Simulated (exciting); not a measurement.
# The Ba L₃ edge of BaO from the Bethe–Salpeter equation

BaO (space group P6₃/mmc, No. 194); a = 3.819 Å and c = 6.654 Å. The absorbing Ba atom has six O at 2.76 Å as nearest neighbours. The all-electron program exciting solved the Bethe–Salpeter equation for the Ba L₃ edge on LDA bands, with 54 empty bands on 4 × 4 × 2 k-points and a Lorentzian half width of 1.66 eV. The legend names which part of the interaction between the excited electron and the core hole is kept.

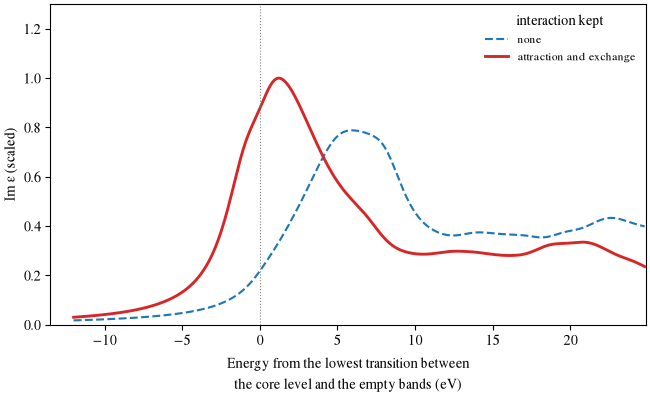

In the range drawn the curve without any interaction is highest at 5.9 eV, the one with the full interaction at 1.2 eV. Of the absorption drawn, the part below 3 eV rises from 15 to 41 %: the attraction between the electron and the hole moves weight down. The first bright line lies 1.0 eV below the plot's zero: there the electron is bound to the core hole, though the broadening merges the line with its neighbours. On 32 k-points such energies aren't converged. Leaving out the exchange part of the interaction changes the curve by at most 1 % of its height. Fine structure above the first lines is partly a ripple of the mesh. Absolute edge energies aren't given, since Kohn–Sham levels miss them by far. BaO normally takes another structure (Fm3̄m).

Unless a measurement is named, the values are calculated.

Wall times in the study that this comes from, which may hold more runs than are used here (exciting, LDA, LAPW, BaO, 4 atoms), on shared hosts:

| run | k-mesh | empty bands | hardware | runs | wall time |
| --- | --- | --- | --- | --- | --- |
| SCF | 5×5×2 | – | 2 MPI ranks of Arm Neoverse V2 | 2 | 30 to 33 s each |
| core-level BSE | 4×4×2 | 54 | 2 MPI ranks of Arm Neoverse V2 | 1 | 39 min |
| independent-particle core spectrum, from stored matrix elements | 4×4×2 | 54 | 2 threads of Arm Neoverse V2 | 1 | 3 s |
| core-level BSE without exchange, from stored matrix elements | 4×4×2 | 54 | 2 threads of Arm Neoverse V2 | 1 | 5.1 min |

Each time is that of one step. Some steps read the files of earlier runs, which need not all be listed here.
